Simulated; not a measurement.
# TiH+ (quintet): one geometry, many settings at distance Ti1–H2 = 3.090 Å

What do other methods and options give for TiH+ (quintet) at this geometry, and how long do they take?

The runs use an electronic-structure code, Gaussian basis; the settings change from run to run.

49 further runs of the same task are left out: 22 for a known fault of the program, 18 that didn't finish, 9 set aside as unsound or not needed.

### 1 What is computed

The geometry derives from a PBE0/def2-TZVP stationary point (not a proven minimum). One bond is set to the value named and the two fragments are kept rigid.

2 atoms, charge 1, spin multiplicity 5.

Atoms are counted from 1 here; the program's logs count them from 0.

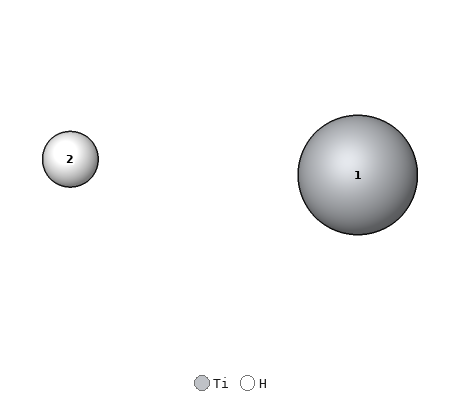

The geometry (titanium light grey, hydrogen white); atoms are numbered from 1 in the order of the file.

### 2 MRCISD+Q(relaxed)(4,5)/def2-mTZVP

Contents of in.yaml:

```yaml
crystal:
  periodic: [false, false, false]
  atoms:
    - {symbol: Ti, position_ang: [0.000000, 0.000000, 0.000000]}
    - {symbol: H, position_ang: [0.000000, 0.000000, 3.090000]}
basis:
  gaussian: {orbitals: def2-mTZVP, fitting: {mean_field: def2-universal-jkfit}}
total_charge: 1
magnetization: {spin_polarized: false, initial_magnetization: 4}
correlation: {method: fic_mrcisd_q_relaxed, electrons: outside_noble_gas, active_space: {window: {electrons: 4, orbitals: 5}, states: [{multiplicity: 5, weights: [0.5, 0.5, 1]}]}}
scf: {lower_state_search: full}
```

The run is started by

```
dft run in.yaml --threads 1 --pin off --events-out ev --progress --plain --max-ram 2393MiB
```

The program printed:

```text
Functional definition: HF
  name "HF"
  cite "Fock, Z. Phys. 61, 126 (1930) doi:10.1007/BF01340294"
  parent pbe
  exchange = exact_x
  correlation = 0
282 factors; integrals over basis functions are off by at most 1.1e0 eV
mean field evaluation 1: about -23092.1998 eV, gradient 1.6e1 eV
mean field evaluation 2: about -23093.4776 eV, gradient 3.6e0 eV
mean field evaluation 4: about -23093.5800 eV, gradient 2.3e-1 eV
mean field evaluation 8: about -23093.5833 eV, gradient 1.3e-5 eV
mean field evaluation 16: about -23092.1998 eV, gradient 1.6e1 eV
mean field evaluation 32: about -23093.8533 eV, gradient 1.1e-2 eV
mean field evaluation 64: about -23093.8523 eV, gradient 7.1e-1 eV
mean field evaluation 96: about -23093.4955 eV, gradient 4.4e-2 eV
mean field evaluation 128: about -23093.5537 eV, gradient 2.2e0 eV
mean field evaluation 160: about -23093.8841 eV, gradient 2.9e-1 eV
mean field evaluation 192: about -23093.5800 eV, gradient 6.5e-2 eV
mean field evaluation 224: about -23091.0515 eV, gradient 1.3e1 eV
mean field evaluation 256: about -23092.9216 eV, gradient 2.3e0 eV
mean field evaluation 288: about -23090.0246 eV, gradient 3.8e1 eV
mean field evaluation 320: about -23093.8632 eV, gradient 3.9e-1 eV
mean field -23093.88851565 eV, -848.6847493501 hartree, gradient 1.1e-6 eV, S^2 6.000000; 31 other end points of the search recorded, 0 dependent functions left out
[... 1 line left out ...]
state -23093.57023456 eV, -848.6730527361 hartree
state -23093.56568226 eV, -848.6728854419 hartree
state -23093.56568225 eV, -848.6728854416 hartree
contracted CI cycle   1: correlation 0.00000000 eV, 0.0000000000 hartree, residual 3.68e0 eV
contracted CI cycle   2: correlation -0.26946908 eV, -0.0099028059 hartree, residual 1.10e0 eV
contracted CI cycle   3: correlation -0.38430907 eV, -0.0141230979 hartree, residual 1.51e0 eV
contracted CI cycle   4: correlation -0.47102513 eV, -0.0173098541 hartree, residual 7.84e-1 eV
contracted CI cycle   5: correlation -0.48498749 eV, -0.0178229617 hartree, residual 2.51e-1 eV
contracted CI cycle   6: correlation -0.48672637 eV, -0.0178868641 hartree, residual 1.28e-1 eV
contracted CI cycle   7: correlation -0.48711195 eV, -0.0179010339 hartree, residual 3.80e-2 eV
contracted CI cycle   8: correlation -0.48714755 eV, -0.0179023424 hartree, residual 1.21e-2 eV
contracted CI cycle   9: correlation -0.48715865 eV, -0.0179027502 hartree, residual 1.14e-2 eV
contracted CI cycle  10: correlation -0.48716517 eV, -0.0179029900 hartree, residual 6.48e-3 eV
contracted CI cycle  11: correlation -0.48716644 eV, -0.0179030364 hartree, residual 2.67e-3 eV
contracted CI cycle  12: correlation -0.48716663 eV, -0.0179030434 hartree, residual 8.37e-4 eV
state -23093.57023456 eV, -848.6730527361 hartree; corrected -23094.16768281 eV, -848.6950085541 hartree
contracted CI cycle   1: correlation 0.00000000 eV, 0.0000000000 hartree, residual 3.69e0 eV
contracted CI cycle   2: correlation -0.27179743 eV, -0.0099883713 hartree, residual 1.11e0 eV
contracted CI cycle   3: correlation -0.39041490 eV, -0.0143474830 hartree, residual 1.51e0 eV
contracted CI cycle   4: correlation -0.48117188 eV, -0.0176827405 hartree, residual 7.65e-1 eV
contracted CI cycle   5: correlation -0.49499422 eV, -0.0181907022 hartree, residual 2.45e-1 eV
contracted CI cycle   6: correlation -0.49674292 eV, -0.0182549655 hartree, residual 1.26e-1 eV
contracted CI cycle   7: correlation -0.49712243 eV, -0.0182689123 hartree, residual 4.19e-2 eV
contracted CI cycle   8: correlation -0.49719685 eV, -0.0182716472 hartree, residual 2.95e-2 eV
contracted CI cycle   9: correlation -0.49726246 eV, -0.0182740583 hartree, residual 3.88e-2 eV
contracted CI cycle  10: correlation -0.49735934 eV, -0.0182776188 hartree, residual 3.35e-2 eV
contracted CI cycle  11: correlation -0.49741091 eV, -0.0182795137 hartree, residual 1.64e-2 eV
contracted CI cycle  12: correlation -0.49742005 eV, -0.0182798499 hartree, residual 7.78e-3 eV
[... 466 lines left out ...]
contracted CI cycle 261: correlation -0.60247360 eV, -0.0221404963 hartree, residual 9.06e-1 eV
contracted CI cycle 262: correlation -0.62329538 eV, -0.0229056828 hartree, residual 4.11e-1 eV
contracted CI cycle 263: correlation -0.63050707 eV, -0.0231707074 hartree, residual 3.49e-1 eV
contracted CI cycle 264: correlation -0.63608160 eV, -0.0233755675 hartree, residual 3.16e-1 eV
contracted CI cycle 265: correlation -0.64105922 eV, -0.0235584920 hartree, residual 3.29e-1 eV
contracted CI cycle 266: correlation -0.64611780 eV, -0.0237443913 hartree, residual 3.20e-1 eV
contracted CI cycle 267: correlation -0.65146842 eV, -0.0239410230 hartree, residual 2.66e-1 eV
contracted CI cycle 268: correlation -0.65499164 eV, -0.0240704988 hartree, residual 2.61e-1 eV
contracted CI cycle 269: correlation -0.65838956 eV, -0.0241953700 hartree, residual 2.54e-1 eV
contracted CI cycle 270: correlation -0.66219096 eV, -0.0243350689 hartree, residual 2.50e-1 eV
contracted CI cycle 271: correlation -0.66754825 eV, -0.0245319456 hartree, residual 2.87e-1 eV
contracted CI cycle 272: correlation -0.67008220 eV, -0.0246250666 hartree, residual 1.37e-1 eV
contracted CI cycle 273: correlation -0.67096485 eV, -0.0246575035 hartree, residual 1.28e-1 eV
contracted CI cycle 274: correlation -0.67172038 eV, -0.0246852688 hartree, residual 1.07e-1 eV
contracted CI cycle 275: correlation -0.67219101 eV, -0.0247025640 hartree, residual 8.86e-2 eV
contracted CI cycle 276: correlation -0.67257148 eV, -0.0247165460 hartree, residual 9.20e-2 eV
contracted CI cycle 277: correlation -0.67328693 eV, -0.0247428384 hartree, residual 1.40e-1 eV
contracted CI cycle 278: correlation -0.57474555 eV, -0.0211215093 hartree, residual 1.29e0 eV
contracted CI cycle 279: correlation -0.62060092 eV, -0.0228066633 hartree, residual 7.45e-1 eV
contracted CI cycle 280: correlation -0.64068825 eV, -0.0235448590 hartree, residual 3.77e-1 eV
contracted CI cycle 281: correlation -0.64877690 eV, -0.0238421112 hartree, residual 2.99e-1 eV
contracted CI cycle 282: correlation -0.65222305 eV, -0.0239687550 hartree, residual 1.78e-1 eV
contracted CI cycle 283: correlation -0.65414326 eV, -0.0240393214 hartree, residual 1.74e-1 eV
contracted CI cycle 284: correlation -0.65592983 eV, -0.0241049767 hartree, residual 1.78e-1 eV
contracted CI cycle 285: correlation -0.65741376 eV, -0.0241595101 hartree, residual 1.20e-1 eV
contracted CI cycle 286: correlation -0.65805413 eV, -0.0241830431 hartree, residual 9.77e-2 eV
contracted CI cycle 287: correlation -0.65890774 eV, -0.0242144129 hartree, residual 1.29e-1 eV
contracted CI cycle 288: correlation -0.65966402 eV, -0.0242422058 hartree, residual 1.03e-1 eV
contracted CI cycle 289: correlation -0.66097145 eV, -0.0242902529 hartree, residual 1.99e-1 eV
contracted CI cycle 290: correlation -0.66397968 eV, -0.0244008033 hartree, residual 2.54e-1 eV
contracted CI cycle 291: correlation -0.58883551 eV, -0.0216393059 hartree, residual 1.07e0 eV
contracted CI cycle 292: correlation -0.61458736 eV, -0.0225856691 hartree, residual 5.32e-1 eV
contracted CI cycle 293: correlation -0.62505983 eV, -0.0229705250 hartree, residual 4.02e-1 eV
contracted CI cycle 294: correlation -0.63167855 eV, -0.0232137586 hartree, residual 3.19e-1 eV
contracted CI cycle 295: correlation -0.63610489 eV, -0.0233764237 hartree, residual 2.94e-1 eV
contracted CI cycle 296: correlation -0.64169546 eV, -0.0235818730 hartree, residual 3.38e-1 eV
contracted CI cycle 297: correlation -0.64650158 eV, -0.0237584950 hartree, residual 2.48e-1 eV
contracted CI cycle 298: correlation -0.65002735 eV, -0.0238880646 hartree, residual 2.80e-1 eV
contracted CI cycle 299: correlation -0.65576736 eV, -0.0240990059 hartree, residual 3.08e-1 eV
contracted CI cycle 300: correlation -0.65981297 eV, -0.0242476793 hartree, residual 2.68e-1 eV
state -23093.25345217 eV, -848.6614111977 hartree; corrected -23093.97586125 eV, -848.6879592419 hartree
state -23093.57023456 eV, -848.6730527361 hartree; corrected -23094.16768281 eV, -848.6950085541 hartree
state -23093.56568226 eV, -848.6728854419 hartree; corrected -23094.17655937 eV, -848.6953347619 hartree
state -23093.56568225 eV, -848.6728854416 hartree; corrected -23094.17655937 eV, -848.6953347616 hartree
1 active orbitals were swapped for others, from the solution at -23093.34846981 eV, -848.6649030318 hartree to that at -23093.56719969 eV, -848.6729412065 hartree; typed "places" are swapped only where nearly empty or full, and so, without "given_window_search", are "orbital_numbers", "shells" and a window whose orbitals a file names under [Active]
an earlier search ended where averaged states of different weights were degenerate, so these states were given the mean of their weights and the orbitals were optimised with it; in the result, neighbours among these states lie up to 4.6e-3 eV apart
Total energy: -23094.17360052 eV, -848.6952260259 hartree
```

It took 14 s on 1 thread of Arm Neoverse V1, shared host.

From the report: 3 determinants; active occupations (of the averaged states) 1.00, 1.00, 0.67, 0.67, 0.67.

### 3 CCSD on ROHF/def2-SVP

Contents of in.yaml:

```yaml
crystal:
  periodic: [false, false, false]
  atoms:
    - {symbol: Ti, position_ang: [0.000000, 0.000000, 0.000000]}
    - {symbol: H, position_ang: [0.000000, 0.000000, 3.090000]}
basis:
  gaussian: {orbitals: def2-SVP}
total_charge: 1
magnetization: {spin_polarized: false, initial_magnetization: 4}
correlation: {method: ccsd, electrons: valence}
scf: {lower_state_search: off}
```

Launched as before.

The program printed (excerpt; [...] marks lines left out):

```text
Functional definition: HF
  name "HF"
  cite "Fock, Z. Phys. 61, 126 (1930) doi:10.1007/BF01340294"
  parent pbe
[...]
401 factors; integrals over basis functions are off by at most 3.8e-4 eV
[...]
mean field -23090.68331980 eV, -848.5669605752 hartree, gradient 2.5e-6 eV, S^2 6.000000; 0 other end points of the search recorded, 0 dependent functions left out
5 core orbitals not correlated: weight in the atoms' cores, before any rotation towards them, 1.000 or more for the frozen orbitals, at most 0.000 for the correlated occupied ones
reference -23090.68331980 eV, -848.5669605752 hartree; 8, 4 occupied and 23, 27 virtual orbitals, 401 factors
second order -3.92872269 eV of doubles, -0.05782091 eV of singles
cycle   1  -4.39197716 eV  change   -4.1e-1 eV  update   3.6e-2
[...]
cycle  12  -4.55204161 eV  change    5.0e-6 eV  update   1.3e-5
Total energy: -23095.23536141 eV, -848.7342450190 hartree
Checks for a lower state left out: stability, starts, cluster_reference, orbital_swaps, neighbouring_geometries, increment
```

Run time: 0.57 s. Hardware: 1 thread of Arm Neoverse V1, shared host.

From the report: correlation -4.5520 eV; T1 0.010; largest double amplitude 0.15.

### 4 MP2 on ROHF/def2-TZVP

Contents of in.yaml:

```yaml
crystal:
  periodic: [false, false, false]
  atoms:
    - {symbol: Ti, position_ang: [0.000000, 0.000000, 0.000000]}
    - {symbol: H, position_ang: [0.000000, 0.000000, 3.090000]}
basis:
  gaussian: {orbitals: def2-TZVP}
total_charge: 1
magnetization: {spin_polarized: false, initial_magnetization: 4}
correlation: {method: mp2, electrons: valence}
```

Launched as before.

The program printed (excerpt; [...] marks lines left out):

```text
Functional definition: HF
  name "HF"
  cite "Fock, Z. Phys. 61, 126 (1930) doi:10.1007/BF01340294"
  parent pbe
[...]
450 factors; integrals over basis functions are off by at most 3.7e-4 eV
[...]
mean field -23093.93478896 eV, -848.6864498631 hartree, gradient 4.3e-9 eV, S^2 6.000000; 25 other end points of the search recorded, 0 dependent functions left out
[...]
5 core orbitals not correlated: weight in the atoms' cores, before any rotation towards them, 1.000 or more for the frozen orbitals, at most 0.000 for the correlated occupied ones
reference -23093.93478896 eV, -848.6864498631 hartree; 8, 4 occupied and 38, 42 virtual orbitals, 450 factors
second order -5.71848993 eV of doubles, -0.06221308 eV of singles
Total energy: -23099.71549198 eV, -848.8988867806 hartree
```

It took 10 s on 1 thread of Arm Neoverse V1, shared host.

### 5 All runs side by side

```
                                                     level         correlated  functions  energy (eV)    time
MRCISD+Q(relaxed)(4,5)/def2-mTZVP (mean of several states)  outside noble gas         36  -23094.1736    14 s
                                     CCSD on ROHF/def2-SVP            valence         36  -23095.2354  0.57 s
                                     MP2 on ROHF/def2-TZVP            valence         51  -23099.7155    10 s
```

### 6 What came out

| quantity | value |
| --- | --- |
| runs | 3 |
| quickest | CCSD on ROHF/def2-SVP, 0.57 s |
| slowest | MRCISD+Q(relaxed)(4,5)/def2-mTZVP (mean of several states), 14 s |

What this shows: Total energies in different bases, with other cores or another treatment of relativity can't be set against each other. MRCISD+Q(relaxed)(4,5)/def2-mTZVP (mean of several states) took 25 times as long as CCSD on ROHF/def2-SVP; the jobs differ in more than the method.
